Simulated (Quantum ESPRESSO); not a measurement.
# Bands of AgBr along high-symmetry lines

AgBr (space group Fm3̄m, No. 225), a = 5.568 Å. These bands were computed with LDA in Quantum ESPRESSO (a plane-wave cutoff of 544 eV and 8 × 8 × 8 k-points). Dots are the computed points. Zero is the top of the valence band.

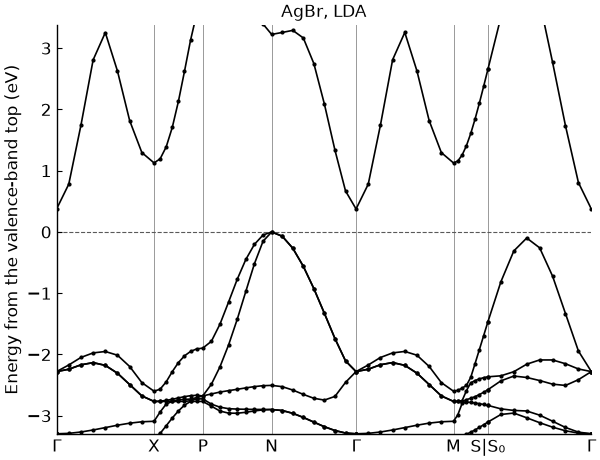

Along this path the valence-band top lies at N and the conduction-band bottom at Γ. The gap between them is 0.38 eV and indirect; the smallest vertical gap is 2.65 eV, at Γ. LDA as a rule gives too small a gap, so the measured one is probably larger. Spin–orbit coupling isn't included.

Wall times in the study that this comes from, which may hold more runs than are used here (Quantum ESPRESSO's pw.x, LDA, AgBr, 2 atoms, cutoff 40 Ry), all on 4 MPI ranks of Intel Xeon Platinum 8559C (Emerald Rapids), shared host:

| run | k-mesh | wall time |
| --- | --- | --- |
| SCF | 8×8×8 | 5.2 s |
| bands at fixed density | – | 3.7 s |

Each time is that of one step. Some steps read the files of earlier runs, which need not all be listed here.

[This study's Quantum ESPRESSO runs used version 7.5.]
